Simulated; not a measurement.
# Magnetic state of FeGe from several starts, part 2 of 2

Aim: find out whether FeGe carries moments, and which collinear order costs least.

Plane-wave spin-polarised DFT; first run at PBEsol; each input names its own settings.

So far, largest site moment (μB): step 2 (run 1 (ferro ++++)) 1.72.

## 3. Order 2, typed as antiferro +−+−

Level of this step: PBEsol; plane-wave spin-polarised DFT, collinear, default PAW files, self-consistent single point.

Opposed moments come next; the k mesh has the same density, so that energies compare.

Contents of input.yaml:

```yaml
crystal:
  lattice:
    - [5.8235100157, -1.9831577966, 0.0]
    - [5.8235100157, 1.9831577966, 0.0]
    - [-1.1951642388, 0.0, 4.746852323]
  atoms:
    - { symbol: Fe, position: [0.0, 0.0, 0.0], spin: 2.8 }
    - { symbol: Fe, position: [0.0, 0.0, 0.5], spin: -2.8 }
    - { symbol: Fe, position: [0.794095, 0.794095, 0.6356799], spin: 2.8 }
    - { symbol: Fe, position: [0.205905, 0.205905, 0.3643201], spin: -2.8 }
    - { symbol: Ge, position: [0.18771449, 0.18771449, 0.84894649] }
    - { symbol: Ge, position: [0.81228551, 0.81228551, 0.15105351] }
    - { symbol: Ge, position: [0.4312626, 0.4312626, 0.70739062] }
    - { symbol: Ge, position: [0.5687374, 0.5687374, 0.29260938] }
magnetization:
  spin_polarized: true
kpoints:
  mp_grid: { grid: [10, 10, 8] }
hamiltonian:
  xc: pbesol
scf:
  occupations: { method: fermi_dirac, width: 0.15 }
  lower_state_search: "off"
checkpoint:
  write: ground.run
  compress: false
  write_wavefunctions: false
  write_every: 100000
```

Run with:

```bash
$ dft run input.yaml --threads 4 --pin off --max-ram 8192MiB --backend cpu --events-out ev --progress --plain --runs-dir out
```

Numbers of over 12 decimals in the logs are rounded to 6 here.

The program printed:

```text
band count auto-derived: 80 (N_el = 120.0; filled up to band 60; 79 by the electrons, moments and atoms)
Engine: dft, aarch64-unknown-linux-gnu
Pseudopotentials: kind: paw
Pseudopotential: Fe, paw, valence charge 16, recommended cutoff 420 eV (normal), Fe.paw
Pseudopotential: Ge, paw, valence charge 14, recommended cutoff 420 eV (normal), Ge.paw
Functional definition: PBEsol
  exchange = pbesol_x
  correlation = pbesol_c
Crystal: 8 atoms, lattice volume = 109.642 Å³
Basis set: ecut = 420 eV, 2169 PW (Γ)
Bands: 80, of which v1, the nominal top of the filled ones, is band 60 counted from 1 (59 counted from 0)
Symmetry: 2 space group operations
Space group: Cm (ITA 8), of the structure as read, at distance tolerance 4.8e-5 Å
Magnetic group: BNS 8.32 (UNI 39), of the structure as read, at distance tolerance 4.8e-5 Å
k-points: 227 of 800 (time reversal used)
Non-local potential: Fe, projectors of the file, l = 0: 3, l = 1: 2, l = 2: 3, l = 3: 1
Non-local potential: Ge, projectors of the file, l = 0: 2, l = 1: 2, l = 2: 3, l = 3: 1
PAW form: soft (Blöchl's): semilocal exchange-correlation on the pseudo side does not see the compensation charge
PAW frozen core: Fe, regenerated for the run's functional, and the local potential with it (the file was generated under x = pbe(κ = 0.804, μ = 0.219515), c = pbe(β = 0.066725))
PAW frozen core: Ge, regenerated for the run's functional, and the local potential with it (the file was generated under x = pbe(κ = 0.804, μ = 0.219515), c = pbe(β = 0.066725))
PAW one-centre angular grid: Fe, 590 points (default); XC on 64 Gauss nodes
PAW one-centre angular grid: Ge, 590 points (default); XC on 64 Gauss nodes
Initial density: superposition of atomic densities (chi_scale 0.1, normalization cell)
Starting moments: Σ|m| = 11.2 μB on 4 of 8 sites
Starting magnetic order: compensated ferrimagnet; no operation exchanges its spin sublattices
Initial wavefunctions: pseudopotential atomic-orbital guess
Functional: x = pbesol(κ = 0.804, μ = 0.123457), c = pbesol(β = 0.046)
SCF iter   1: F=—  HF=-34812.118606 eV  |F-HF|=—  |Δ(HF+E_count)|=         —  Δρ=8.53e-2 (↑8.53e-2 ↓8.00e-2)  dr2=1.70e1  dr2_m=4.99e0  M=0.107 μB ∫|m|=7.137 μB  β_m=0.30  ethr=3.10e-3  ⟨swp⟩=5.0  Hψ=114514  notcnv=0  defer=1424
preconditioner: auto → Kerker (q_TF=auto, 2.770 Å⁻¹)  [metal: Δε(μ)=0.002 eV  Ē_g=17.390 eV  σ=0.150 eV  W_gap=0.00  n_scr=36 (ndim 8)  ℏωp=33.3 eV  f_vac=0.000  D(μ)=7.92/eV (n_scr^D=84)]
spin=Collinear: Kerker preconditioning applied to the charge; magnetization (m = ρ↑ − ρ↓) channel mixes plain (no charge-response kernel on spin).
SCF iter   2: F=—  HF=-34811.349161 eV  |F-HF|=—  |Δ(HF+E_count)|=   7.69e-1  Δρ=7.91e-2 (↑7.81e-2 ↓7.91e-2)  dr2=1.72e1  dr2_m=2.98e0  M=0.081 μB ∫|m|=7.095 μB  β_m=0.30  ethr=3.10e-3  ⟨swp⟩=2.6  Hψ=55623  notcnv=0  defer=2358
SCF iter   3: F=—  HF=-34811.717177 eV  |F-HF|=—  |Δ(HF+E_count)|=   3.68e-1  Δρ=8.97e-2 (↑8.97e-2 ↓8.51e-2)  dr2=2.98e1  dr2_m=2.89e0  M=0.149 μB ∫|m|=6.623 μB  β_m=0.30  ethr=3.10e-3  ⟨swp⟩=2.0  Hψ=54655  notcnv=0  defer=2137
SCF iter   4: F=—  HF=-34810.666706 eV  |F-HF|=—  |Δ(HF+E_count)|=    1.05e0  Δρ=3.75e-2 (↑3.75e-2 ↓3.44e-2)  dr2=2.05e0  dr2_m=1.06e0  M=0.198 μB ∫|m|=6.530 μB  β_m=0.30  ethr=3.10e-3  ⟨swp⟩=2.0  Hψ=46032  notcnv=0  defer=2085
SCF iter   5: F=—  HF=-34810.304479 eV  |F-HF|=—  |Δ(HF+E_count)|=   3.62e-1  Δρ=3.80e-2 (↑1.91e-2 ↓3.80e-2)  dr2=2.18e0  dr2_m=4.75e-1  M=-0.158 μB ∫|m|=6.610 μB  β_m=1.00  ethr=1.71e-3  ⟨swp⟩=2.1  Hψ=56808  notcnv=0  defer=2141
SCF iter   6: F=—  HF=-34810.278933 eV  |F-HF|=—  |Δ(HF+E_count)|=   2.55e-2  Δρ=1.11e-2 (↑9.10e-3 ↓1.11e-2)  dr2=3.07e-1  dr2_m=4.55e-2  M=0.056 μB ∫|m|=6.328 μB  β_m=0.30  ethr=1.71e-3  ⟨swp⟩=2.0  Hψ=39866  notcnv=0  defer=2136
SCF iter   7: F=—  HF=-34810.299948 eV  |F-HF|=—  |Δ(HF+E_count)|=   2.10e-2  Δρ=1.58e-2 (↑1.58e-2 ↓1.07e-2)  dr2=4.62e-1  dr2_m=1.07e-1  M=0.108 μB ∫|m|=6.094 μB  β_m=0.30  ethr=2.56e-4  ⟨swp⟩=2.3  Hψ=48050  notcnv=0  defer=2113
Mixer restart at iter 7: flushing history
spin-set hold released at iteration 7 (site moments contracting): the magnetisation degrees of freedom join the quasi-Newton model from the next iteration; the mixer history was flushed
SCF iter   8: F=—  HF=-34810.417476 eV  |F-HF|=—  |Δ(HF+E_count)|=   1.18e-1  Δρ=3.01e-2 (↑3.01e-2 ↓2.85e-2)  dr2=4.10e0  dr2_m=1.44e-1  M=0.064 μB ∫|m|=5.867 μB  β_m=0.15  ethr=2.56e-4  ⟨swp⟩=2.0  Hψ=48278  notcnv=0  defer=2070  recentre
SCF iter   9: F=—  HF=-34810.343795 eV  |F-HF|=—  |Δ(HF+E_count)|=   7.37e-2  Δρ=2.14e-2 (↑2.14e-2 ↓1.67e-2)  dr2=1.38e0  dr2_m=1.35e-1  M=0.128 μB ∫|m|=5.960 μB  β_m=0.01  ethr=2.56e-4  ⟨swp⟩=2.0  Hψ=51460  notcnv=0  defer=2007
[...]
SCF iter  43: F=—  HF=-34810.476905 eV  |F-HF|=—  |Δ(HF+E_count)|=   6.16e-4  Δρ=2.25e-3 (↑2.25e-3 ↓1.71e-3)  dr2=7.05e-3  dr2_m=2.67e-3  M=0.161 μB ∫|m|=2.587 μB  β_m=0.10  ethr=1.13e-6  ⟨swp⟩=1.9  Hψ=41410  notcnv=0  defer=2017
[...]
SCF iter  45: F=—  HF=-34810.477135 eV  |F-HF|=—  |Δ(HF+E_count)|=   2.03e-4  Δρ=2.24e-3 (↑2.24e-3 ↓1.95e-3)  dr2=7.19e-3  dr2_m=3.05e-3  M=0.171 μB ∫|m|=2.593 μB  β_m=1.00  ethr=4.15e-7  ⟨swp⟩=2.0  Hψ=58268  notcnv=0  defer=2017  recentre
[...]
SCF iter  48: F=—  HF=-34810.477246 eV  |F-HF|=—  |Δ(HF+E_count)|=   3.98e-4  Δρ=2.87e-3 (↑2.87e-3 ↓1.11e-3)  dr2=9.21e-3  dr2_m=3.08e-3  M=0.111 μB ∫|m|=2.545 μB  β_m=1.00  ethr=1.95e-7  ⟨swp⟩=2.0  Hψ=62325  notcnv=0  defer=2017  recentre
SCF iter  49: F=—  HF=-34810.477382 eV  |F-HF|=—  |Δ(HF+E_count)|=   1.35e-4  Δρ=2.92e-3 (↑2.92e-3 ↓1.24e-3)  dr2=1.01e-2  dr2_m=3.23e-3  M=0.123 μB ∫|m|=2.544 μB  β_m=0.19  ethr=1.95e-7  ⟨swp⟩=1.0  Hψ=34303  notcnv=0  defer=2017
SCF iter  50: F=—  HF=-34810.476517 eV  |F-HF|=—  |Δ(HF+E_count)|=   8.65e-4  Δρ=1.24e-3 (↑1.24e-3 ↓1.22e-3)  dr2=1.46e-4  dr2_m=1.49e-3  M=0.114 μB ∫|m|=2.530 μB  β_m=0.13  ethr=1.95e-7  ⟨swp⟩=2.0  Hψ=62025  notcnv=0  defer=2017
SCF iter  51: F=—  HF=-34810.476177 eV  |F-HF|=—  |Δ(HF+E_count)|=   3.40e-4  Δρ=1.09e-3 (↑8.38e-4 ↓1.09e-3)  dr2=2.83e-4  dr2_m=8.69e-4  M=0.094 μB ∫|m|=2.508 μB  β_m=0.60  ethr=1.22e-7  ⟨swp⟩=2.0  Hψ=52405  notcnv=0  defer=2017
SCF iter  52: F=—  HF=-34810.476339 eV  |F-HF|=—  |Δ(HF+E_count)|=   1.62e-4  Δρ=9.70e-4 (↑9.70e-4 ↓7.16e-4)  dr2=2.89e-3  dr2_m=2.04e-4  M=-0.046 μB ∫|m|=2.330 μB  β_m=0.72  ethr=1.22e-7  ⟨swp⟩=3.0  Hψ=70531  notcnv=0  defer=2017
Error: SIGTERM received: cancelled by the caller after 52 completed SCF iterations
```

Run time: 6.4 min. Hardware: 4 threads of Arm Neoverse V1, shared host; peak memory 2.6 GiB.

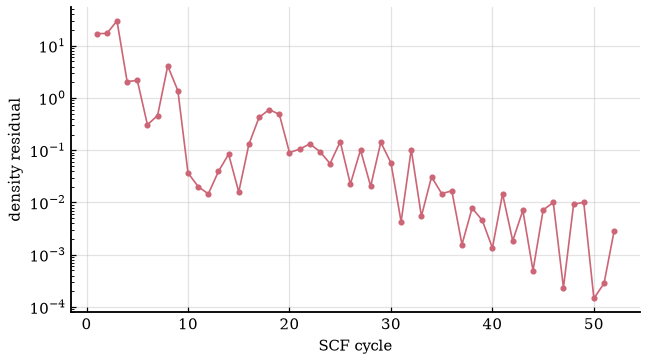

Residual by cycle in this run.

The run was cut off at its time limit.

After 52 cycles the residual stands at 0.0029.

The program's message: “Error: SIGTERM received: cancelled by the caller after 52 completed SCF iterations”

## 4. Start 3: antiferro ++−−

The density is converged from the given moments; the state reached depends on that start.

input.yaml: that of step 3 with these lines changed.

```diff
@@ -7,4 +7,4 @@
     - { symbol: Fe, position: [0.0, 0.0, 0.0], spin: 2.8 }
-    - { symbol: Fe, position: [0.0, 0.0, 0.5], spin: -2.8 }
-    - { symbol: Fe, position: [0.794095, 0.794095, 0.6356799], spin: 2.8 }
+    - { symbol: Fe, position: [0.0, 0.0, 0.5], spin: 2.8 }
+    - { symbol: Fe, position: [0.794095, 0.794095, 0.6356799], spin: -2.8 }
     - { symbol: Fe, position: [0.205905, 0.205905, 0.3643201], spin: -2.8 }
```

The program printed:

```text
[...]
Crystal: 8 atoms, lattice volume = 109.642 Å³
Basis set: ecut = 420 eV, 2169 PW (Γ)
Bands: 80, of which v1, the nominal top of the filled ones, is band 60 counted from 1 (59 counted from 0)
Symmetry: 4 space group operations
[...]
k-points: 227 of 800
[...]
Starting moments: Σ|m| = 11.2 μB on 4 of 8 sites
[...]
Per-site moments (μB) at R_I (Å): [(0.923394, 1.009594), (1.269645, 0.999745), (-1.794219, 1.003475), (-1.794219, 1.003475), (0.011941, 0.999745), (0.011941, 0.999745), (-0.00309341, 1.010525), (-0.00309341, 1.010525)]
Free energy (F): -34810.829097 eV
[...]
Internal energy: -34810.379646 eV  (E = F + TS)
E sigma→0 (E₀):  -34810.604372 eV
Entropy (-TS):   -0.449451 eV (-56.181 meV/atom)
Fermi energy:    15.450522 eV
[...]
[key lines of the parts left out:]
SCF converged after 27 iterations
Magnetization: -1.3735 μB (59.3133 up, 60.6867 down)
```

Elapsed: 2.4 min, on 4 threads; peak memory 2.4 GiB.

Site moment by atom:

| atom | site moment (μB) |
| --- | --- |
| Fe1 | 0.92 |
| Fe2 | 1.27 |
| Fe3 | -1.79 |
| Fe4 | -1.79 |
| Ge5 | 0.01 |
| Ge6 | 0.01 |
| Ge7 | 0.00 |
| Ge8 | 0.00 |

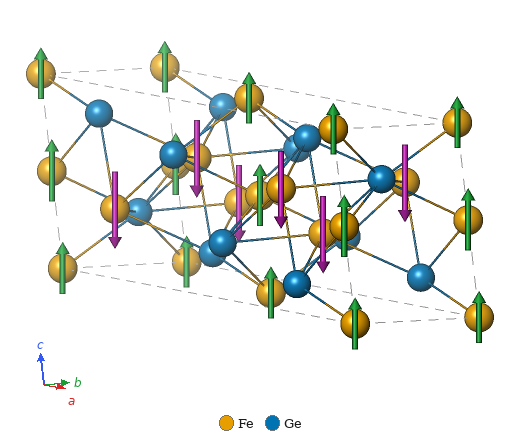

Site moment as arrows, the longest 1.79 μB. Up and down stand for the sign. Arrows give size and sign along the axis of quantisation, drawn up and down the page. The two directions have two colours. Some periodic images of atoms are drawn too.

The run ends ferrimagnetic, with moments up to 1.79 μB, 8.91 meV an atom above the first run in free energy.

## 5. Order 4, typed as antiferro q=(1/2,1/2,0) +−+−+−−+

Wavevectors q are in fractions of the reciprocal vectors of the first cell as typed.

This order needs a doubled cell of 16 atoms.

Contents of input.yaml:

```yaml
crystal:
  lattice:
    - [11.6470200314, -3.9663155932, 0.0]
    - [11.6470200314, 0.0, 0.0]
    - [-1.1951642388, 0.0, 4.746852323]
  atoms:
    - { symbol: Fe, position: [0.0, 0.0, 0.0], spin: 2.8 }
    - { symbol: Fe, position: [0.5, 0.0, 0.0], spin: -2.8 }
    - { symbol: Fe, position: [0.0, 0.0, 0.5], spin: 2.8 }
    - { symbol: Fe, position: [0.5, 0.0, 0.5], spin: -2.8 }
    - { symbol: Fe, position: [0.0, 0.794095, 0.6356799], spin: 2.8 }
    - { symbol: Fe, position: [0.5, 0.794095, 0.6356799], spin: -2.8 }
    - { symbol: Fe, position: [0.0, 0.205905, 0.3643201], spin: -2.8 }
    - { symbol: Fe, position: [0.5, 0.205905, 0.3643201], spin: 2.8 }
    - { symbol: Ge, position: [0.0, 0.18771449, 0.84894649] }
    - { symbol: Ge, position: [0.5, 0.18771449, 0.84894649] }
    - { symbol: Ge, position: [0.0, 0.81228551, 0.15105351] }
    - { symbol: Ge, position: [0.5, 0.81228551, 0.15105351] }
    - { symbol: Ge, position: [0.0, 0.4312626, 0.70739062] }
    - { symbol: Ge, position: [0.5, 0.4312626, 0.70739062] }
    - { symbol: Ge, position: [0.0, 0.5687374, 0.29260938] }
    - { symbol: Ge, position: [0.5, 0.5687374, 0.29260938] }
magnetization:
  spin_polarized: true
kpoints:
  mp_grid: { grid: [5, 10, 8] }
hamiltonian:
  xc: pbesol
scf:
  occupations: { method: fermi_dirac, width: 0.15 }
  lower_state_search: "off"
checkpoint:
  write: ground.run
  compress: false
  write_wavefunctions: false
  write_every: 100000
```

The program printed:

```text
[...]
Crystal: 16 atoms, lattice volume = 219.284 Å³
Basis set: ecut = 420 eV, 4325 PW (Γ)
Bands: 160, of which v1, the nominal top of the filled ones, is band 120 counted from 1 (119 counted from 0)
Symmetry: 2 space group operations
[...]
k-points: 126 of 400 (time reversal used)
[...]
Starting moments: Σ|m| = 22.4 μB on 8 of 16 sites
[...]
Free energy (F): -69621.758275 eV
[...]
Internal energy: -69620.858321 eV  (E = F + TS)
E sigma→0 (E₀):  -69621.308298 eV
Entropy (-TS):   -0.899953 eV (-56.247 meV/atom)
Fermi energy:    15.469220 eV
[...]
[key lines of the parts left out:]
SCF converged after 26 iterations
Magnetization: 0.0000 μB (120.0000 up, 120.0000 down)
```

Wall time 5.8 min (4 threads); peak memory 4.6 GiB.

The run ends antiferromagnetic, with moments up to 1.80 μB, 2.65 meV an atom above the first run in free energy.

## 6. Run 5 (antiferro q=(0,1/2,1/2) +−+−+−+−)

The cell is doubled to 16 atoms to hold this order.

This run holds the same structure in another cell (a 12.304 → 6.152 Å, b 11.647 → 12.304 Å, c 4.895 → 6.920 Å, α 104.1 → 43.5°, β 103.4 → 57.3°, γ 18.8 → 37.6°).

Contents of input.yaml:

```yaml
crystal:
  lattice:
    - [5.8235100157, -1.9831577966, 0.0]
    - [11.6470200314, 3.9663155932, 0.0]
    - [4.6283457769, 1.9831577966, 4.746852323]
  atoms:
    - { symbol: Fe, position: [0.0, 0.0, 0.0], spin: 2.8 }
    - { symbol: Fe, position: [0.0, 0.5, 0.0], spin: -2.8 }
    - { symbol: Fe, position: [0.0, 0.75, 0.5], spin: 2.8 }
    - { symbol: Fe, position: [0.0, 0.25, 0.5], spin: -2.8 }
    - { symbol: Fe, position: [0.794095, 0.07920755, 0.6356799], spin: 2.8 }
    - { symbol: Fe, position: [0.794095, 0.57920755, 0.6356799], spin: -2.8 }
    - { symbol: Fe, position: [0.205905, 0.92079245, 0.3643201], spin: 2.8 }
    - { symbol: Fe, position: [0.205905, 0.42079245, 0.3643201], spin: -2.8 }
    - { symbol: Ge, position: [0.18771449, 0.669384, 0.84894649] }
    - { symbol: Ge, position: [0.18771449, 0.169384, 0.84894649] }
    - { symbol: Ge, position: [0.81228551, 0.330616, 0.15105351] }
    - { symbol: Ge, position: [0.81228551, 0.830616, 0.15105351] }
    - { symbol: Ge, position: [0.4312626, 0.86193599, 0.70739062] }
    - { symbol: Ge, position: [0.4312626, 0.36193599, 0.70739062] }
    - { symbol: Ge, position: [0.5687374, 0.13806401, 0.29260938] }
    - { symbol: Ge, position: [0.5687374, 0.63806401, 0.29260938] }
magnetization:
  spin_polarized: true
kpoints:
  mp_grid: { grid: [9, 6, 7] }
hamiltonian:
  xc: pbesol
scf:
  occupations: { method: fermi_dirac, width: 0.15 }
  lower_state_search: "off"
checkpoint:
  write: ground.run
  compress: false
  write_wavefunctions: false
  write_every: 100000
```

The program printed:

```text
band count auto-derived: 160 (N_el = 240.0; filled up to band 120; 158 by the electrons, moments and atoms)
Engine: dft, aarch64-unknown-linux-gnu
Pseudopotentials: kind: paw
Pseudopotential: Fe, paw, valence charge 16, recommended cutoff 420 eV (normal), Fe.paw
Pseudopotential: Ge, paw, valence charge 14, recommended cutoff 420 eV (normal), Ge.paw
Functional definition: PBEsol
  exchange = pbesol_x
  correlation = pbesol_c
Crystal: 16 atoms, lattice volume = 219.284 Å³
Basis set: ecut = 420 eV, 4317 PW (Γ)
[...]
SCF iter  18: F=—  HF=-69621.263548 eV  |F-HF|=—  |Δ(HF+E_count)|=   1.66e-3  Δρ=1.59e-3 (↑1.59e-3 ↓1.59e-3)  dr2=1.50e-2  dr2_m=2.35e-3  M=0.000 μB ∫|m|=11.695 μB  β_m=0.82  ethr=2.44e-7  ⟨swp⟩=2.1  Hψ=51279  notcnv=0  defer=2824
SCF iter  19: F=—  HF=-69621.267989 eV  |F-HF|=—  |Δ(HF+E_count)|=   4.44e-3  Δρ=3.72e-3 (↑3.72e-3 ↓3.72e-3)  dr2=1.25e-1  dr2_m=3.48e-3  M=0.000 μB ∫|m|=11.622 μB  β_m=0.52  ethr=2.44e-7  ⟨swp⟩=2.0  Hψ=52275  notcnv=0  defer=2824  recentre
Error: SIGTERM received: cancelled by the caller after 19 completed SCF iterations
```

Elapsed: 6.4 min, on 4 threads; peak memory 5.7 GiB.

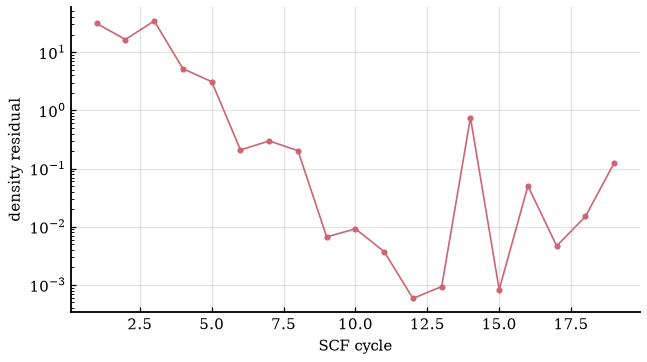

Residual by cycle in this run.

The run was cut off at its time limit.

After 19 cycles the residual stands at 0.12.

The program's message: “Error: SIGTERM received: cancelled by the caller after 19 completed SCF iterations”

## 7. Ranking

Lowest of the starts tried; no proof of the ground state. Ranking, by row:

```csv
typed order,final state,order kept,energy over the lowest (meV an atom),energy (meV a magnetic atom),largest moment (μB),net moment (μB a cell),atoms
ferro ++++,ferromagnetic,yes,0,0,1.721,5.742,8
"antiferro q=(1/2,1/2,0) +-+-+--+",antiferromagnetic,yes,2.65,5.301,1.796,0,16
antiferro ++--,ferrimagnetic,yes,8.905,17.81,1.794,-1.373,8
```

## 8. Results

- lowest state found: ferromagnetic (typed ferro ++++)
- largest site moment in that state: 1.72 μB
- net moment a cell in that state: 5.74 μB
- next state: antiferromagnetic, 5.30 meV a magnetic atom higher

**Reading.** Of the runs that finished, the ferromagnetic state from the start «ferro ++++» lies lowest, with moments up to 1.72 μB, 5.3 meV a magnetic atom below the next, an antiferromagnetic state. Not in the ranking, since the run did not finish: «antiferro +−+−» and «antiferro q=(0,1/2,1/2) +−+−+−+−». These are free energies at a smearing of 0.15 eV; extrapolated to zero width the step to the next state is 2.31 meV a magnetic atom.

What this leaves open: Only free energies at a smearing of 0.15 eV are compared; with states at the Fermi level the differences shift at zero width. Only 3 distinct collinear end states were compared; further patterns, canted and longer-period orders are not in the ranking. The cell is a computed entry of a database, at its computed volume; whether it is the phase that this substance takes at low temperature was not checked, so the results belong to this structure alone. The program's own search for lower states was off in the run that this rests on.

[Logs and program files are shortened in this print: banners, set-up blocks, solver, clock and traceback lines can be left out without a mark of their own.]

[Logs are printed without paths, hosts, clocks, repeated set-up lines and the standing remarks that a program may print on its own settings, such as how far it seeks lower states.]

[Hosts, paths, dates, database ids (printed as entryN), source tags and the programs' standing remarks are cut or masked in the printed files.]

[Where a cell is said to come from a database of computed structures, the database is the Materials Project.]
